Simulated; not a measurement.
# The substitutional impurity Na_Si in SiC (F-43m) at charge −1, part 2 of 2

How does the lattice of SiC (F-43m) respond to Na_Si at charge −1, and which states lie at the filling edge? The model is a cell of 54 host atoms with 1 Si taken out and 1 Na put in.

Plane-wave PAW DFT, r2SCAN; relaxation and single points of a defect supercell at fixed charge in a uniform background.

So far: Set-up; Relaxing the atoms, r2SCAN.

## 3. Levels and charges at this geometry

Level of this step: plane-wave PAW DFT, r2SCAN; single point of a charged defect supercell on the structure relaxed with r2SCAN; PAW set soft_1.

This run also reports how far each state near the gap is spread.

Contents of qm1.point/input.yaml:

```yaml
crystal:
  checkpoint: "../qm1.relax_smeared.run"
  host: checkpoint
total_charge: -1
basis:
  ecutwfc: 500
  xc_grid: 2
hamiltonian:
  xc: r2scan
  pseudopotentials: { kind: paw, paw: { folder: soft_1 } }
kpoints:
  mp_grid: { grid: [2, 2, 2], shift: [0.5, 0.5, 0.5] }
scf:
  occupations: { method: fermi_dirac, width: 0.01 }
  max_iter: 80
output:
  forces: true
  eigenvalues: true
  charged_corrections:
    epsilon: 7.06
    static_epsilon: 10.43
    defect_position: [0.333333, 0.666667, 0.666667]
  eigenstates: { localisation: true }
  populations: true
  band_densities: [{ bands: [v1, v1] }, { bands: [c1, c1] }]
  write_density: true
  write_potential: true
  volumetric_format: npy
  elf: true
checkpoint:
  read: "../qm1.relax_smeared.run"
  write: "../qm1.point.run"
  compress: false
  write_wavefunctions: false
  write_every: 100000
```

Run with:

```bash
> dft run input.yaml --threads 4 --pin off --max-ram 7536MiB --backend cpu --events-out ev --progress --plain --runs-dir out
```

Numbers of over 12 decimals in the logs are rounded to 6 here.

Output:

```text
[...]
crystal.checkpoint: the structure is that of <dir>, a `relax` run, at its step 6: its result, under r2scan at a charge of -1 e; 54 atoms read, 0 with a starting moment; crystal.structure_sha256 for this input is
[...]
Crystal: 54 atoms, lattice volume = 558.142 Å³
Basis set: ecut = 500 eV, 14163 PW (Γ), exchange–correlation on 144×144×144 points (8 copies of the dense FFT grid, shifted against one another)
Bands: 165, of which v1, the nominal top of the filled ones, is band 111 counted from 1 (110 counted from 0)
Symmetry: 1 space group operations
[...]
k-points: 4 of 8 (time reversal used)
[...]
Stability of the state it starts from, as read at its close in the unpolarized treatment: not read negative (Ritz values of 1 − χ₀K, real part plus size of imaginary part, from 1.1 to 1.4, by its mixing steps under no symmetry)
[...]
SCF iter   1: F=—  HF=-24897.787024 eV  |F-HF|=—  |Δ(HF+E_count)|=         —  Δρ=1.57e-6  dr2=2.96e-8  dr2_τ=9.14e-10  ethr=4.20e-11  ⟨swp⟩=3.0  Hψ=1551  notcnv=0
[...]
SCF iter   3: F=-24897.787024 eV  HF=-24897.787024 eV  |F-HF|=1.35e-9  |Δ(HF+E_count)|=   4.12e-8  Δρ=6.03e-7  dr2=2.59e-9  dr2_τ=7.29e-11  ethr=1.33e-11  ⟨swp⟩=6.8  Hψ=3699  notcnv=0
SCF 1 converged in 3 iterations: F = -24897.787024 eV  dr2 = 2.59e-9
[...]
SCF converged after 3 iterations
Free energy (F): -24897.787024 eV
[...]
Internal energy: -24897.767214 eV  (E = F + TS)
E sigma→0 (E₀):  -24897.777119 eV
Entropy (-TS):   -0.019811 eV (-0.367 meV/atom)
Fermi energy:    10.237322 eV
[...]
--- Forces (eV/Å), atoms counted from 1 ---
  atom   1  Si     0.00247486     0.00084260     0.00143323
  atom   2  C      0.00082316    -0.00086617     0.00091206
  [... 15 atoms left out ...]
  atom  18  C      0.00604970     0.00233440     0.00251886
  [... 2 atoms left out ...]
  atom  21  Si     0.00090696     0.00929050    -0.00295678
  [... 1 atom left out ...]
  atom  23  Si    -0.00517922     0.01108998    -0.00493401
  [... 6 atoms left out ...]
  atom  30  C      0.00199027     0.00820722     0.00312861
  atom  31  Si    -0.00469322    -0.00661718     0.00781860
  [... 2 atoms left out ...]
  atom  34  C      0.00114836     0.00006664     0.00687528
  atom  35  Na    -0.00777415    -0.01183473    -0.01211177
  atom  36  C      0.00026566     0.00204313     0.00103411
  [... 14 atoms left out ...]
  atom  51  Si     0.00724433     0.00114015    -0.00508998
  [... 1 atom left out ...]
  atom  53  Si     0.00438090    -0.00571641    -0.00558443
  [... 1 atom left out ...]
  max |Σ_I F_I| component: 3.50e-3 eV/Å
--- Charged-cell corrections in eV (Makov–Payne, q = -1.000 e, ε = 7.060 of the electrons, 10.430 with the ions) ---
[...]
E_corr1          = +0.357746  (monopole, q²α_M/2εL)
  F Makov-Payne    = n/a  (the rows are of the electrons' constant alone; dft place-levels tells what screens the charge)
[...]
--- Band table (eV) ---
[...]
[... further k-points left out ...]
--- Löwdin populations: 54 sites ---
  site symbol       q [e]
     0     Si      2.9606
     1      C      4.9768
  [... 15 atoms left out ...]
    17      C      5.0093
  [... 2 atoms left out ...]
    20     Si      2.9586
  [... 1 atom left out ...]
    22     Si      2.9549
  [... 6 atoms left out ...]
    29      C      5.0093
    30     Si      2.9550
  [... 2 atoms left out ...]
    33      C      5.0100
    34     Na      8.2770
    35      C      5.0747
  [... 14 atoms left out ...]
    50     Si      2.9586
  [... 1 atom left out ...]
    52     Si      2.9549
  [... 1 atom left out ...]
  spilling = 0.010136 (of n_electrons = 222.000000)
--- Band densities, each state counted as filled ---
  window                                       electrons  max residual (eV)  cut levels
  bands: [v1, v1]                               2.000000             1.7e-7           3
  bands: [c1, c1]                               2.000000             1.7e-7           3
```

Elapsed: 25 s, on 4 threads of Arm Neoverse V2, shared host; peak memory 2.4 GiB.

From eigenstates.tsv, first k-point; energies on the run's zero. The participation number counts the atoms that a state is spread over, of 54; bands count from 0.

| spin | band | energy (eV) | occupation | participation | largest share on | share |
| --- | --- | --- | --- | --- | --- | --- |
| both | 104 | 8.383 | 2.00 | 34.5 | C20 | 0.05 |
| both | 105 | 8.506 | 2.00 | 35.0 | C36 | 0.05 |
| both | 106 | 8.506 | 2.00 | 35.0 | C36 | 0.05 |
| both | 107 | 8.940 | 2.00 | 35.2 | C6 | 0.05 |
| both | 108 | 8.940 | 2.00 | 35.2 | C14 | 0.05 |
| both | 109 | 10.013 | 2.00 | 5.0 | C36 | 0.42 |
| both | 110 | 10.282 | 0.02 | 6.2 | C30 | 0.30 |
| both | 111 | 10.282 | 0.02 | 6.2 | C18 | 0.35 |
| both | 112 | 12.158 | 0.00 | 48.2 | Si19 | 0.03 |
| both | 113 | 12.180 | 0.00 | 48.1 | Si9 | 0.03 |
| both | 114 | 12.180 | 0.00 | 48.1 | Si9 | 0.03 |

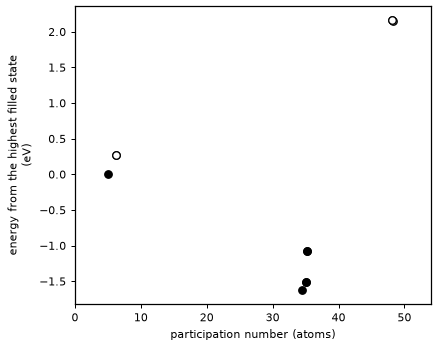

States next to the filling edge at the first k-point: energy against spread. Filled marks are occupied, open marks empty.

Valence electrons by atom (Löwdin), nearest atoms first, with the excess over far atoms of the same element, which can also hold differences between inequivalent host sites (the log counts sites from 0):

| atom | distance from the centre (Å) | electrons | excess |
| --- | --- | --- | --- |
| Na35 | 0.01 | 8.277 | - |
| C36 | 2.14 | 5.075 | 0.103 |
| C34 | 2.16 | 5.010 | 0.038 |
| C30 | 2.17 | 5.009 | 0.037 |
| C18 | 2.17 | 5.009 | 0.037 |
| Si53 | 3.07 | 2.955 | -0.004 |
| Si23 | 3.07 | 2.955 | -0.004 |
| Si31 | 3.08 | 2.955 | -0.004 |

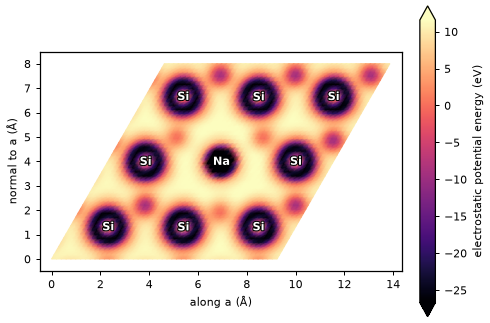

Electrostatic potential energy in the ac plane at fractional y = 0.667, through the centre, with atoms of Si and Na within 0.45 Å of it. With pseudopotentials it is smooth inside the atoms' cores, unlike the true potential.

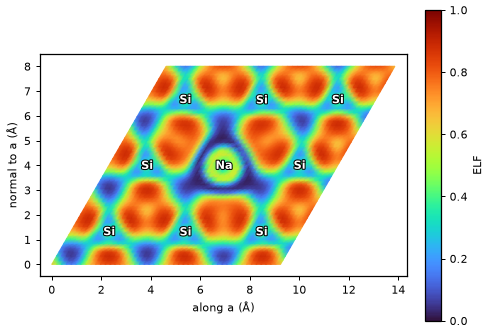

ELF in the ac plane at fractional y = 0.667, through the centre, with atoms of Si and Na within 0.45 Å of it. It is the smooth field of the valence electrons, not physical close to the nuclei.

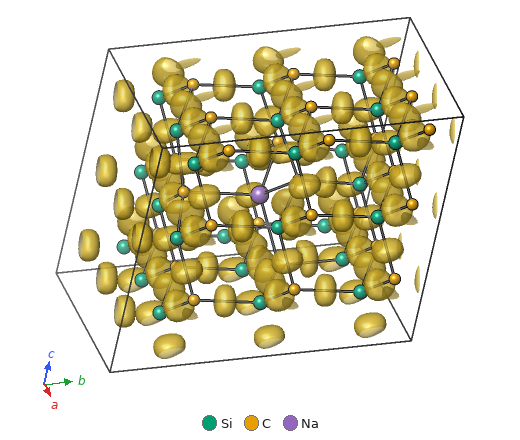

Surface of ELF = 0.85.

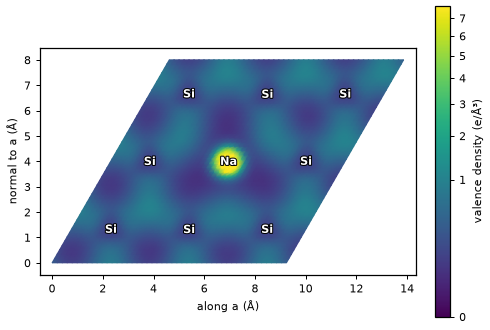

Valence density in the ac plane at fractional y = 0.667, through the centre, with atoms of Si and Na within 0.45 Å of it. It is the smooth field of the valence electrons, not physical close to the nuclei. The colour scale is stretched toward low values.

From the caveats of place-levels on the r2SCAN run of this state at a 2×2×2 shifted mesh, each cut to its opening words:

- charge −1: its alignment with the host at atomic sites is doubtful: the mean over the far sites moves by +0.1629 eV from their farther parts to their nearer, more than [...]

## 4. Summary of results

| Property | Result |
| --- | --- |
| charge | −1 |
| total moment | none, the run has no spin polarisation |
| energy over the lowest state of this charge, uncorrected | 0.44 eV |
| energy gained in the first finished relaxation of this state as set up | 5.16 eV, from the randomly displaced start |
| largest displacement from the ideal sites | 0.28 Å |
| neighbours of Na35 | C 2.15, C 2.16, C 2.16, C 2.16, Si 3.08, Si 3.08, Si 3.08, Si 3.08, Si 3.08, Si 3.08, Si 3.08, Si 3.08, Si 3.08, Si 3.08 Å |
| correction by place-levels, image charge and alignment (r2SCAN) | 0.37 eV |
| move of Na35 off its site | 0.01 Å |
| states at the filling edge | filled in part |

In words: At charge −1 the cell relaxes by 5.16 eV from its start (a figure that depends in part on that start) in its first finished relaxation; after the last one (r2SCAN) atoms stand up to 0.28 Å from the ideal sites. place-levels (r2SCAN) holds charge −1 at 2 μB (lowest) and 0 μB (0.46 eV over the lowest), and puts (0/−1) at 1.15 eV and (−1/−2) at 1.78 eV (with band filling) above the valence top, with a gap of 1.71 eV. Another run of this charge, with another spin or start, lies 0.44 eV lower under r2SCAN at a 2×2×2 shifted mesh, so this is not the ground state. The energy fell by 5.157 eV from the randomly displaced start; against the sites as typed, C30 ends farthest off, by 0.28 Å, once the mean shift is taken out. Under r2SCAN at a 2×2×2 shifted mesh, some levels at the filling edge are filled in part, under a smearing of 0.01 eV. Fixed occupations did not converge here, and a width of 0.01 eV did. What this leaves open: r2SCAN makes the gap too small and tends to spread out bound carriers.

[Logs are printed without paths, hosts, clocks, repeated set-up lines and the standing remarks that a program may print on its own settings, such as how far it seeks lower states.]

[Hosts, paths, dates, database ids (printed as entryN), source tags and the programs' standing remarks are cut or masked in the printed files.]

[A defect's name tells the site on which it was built; relaxed atoms can leave that site.]

[For some hosts the program warned that the k-mesh of the response run may be too coarse for force constants and the static dielectric constant; such warnings are not shown here.]
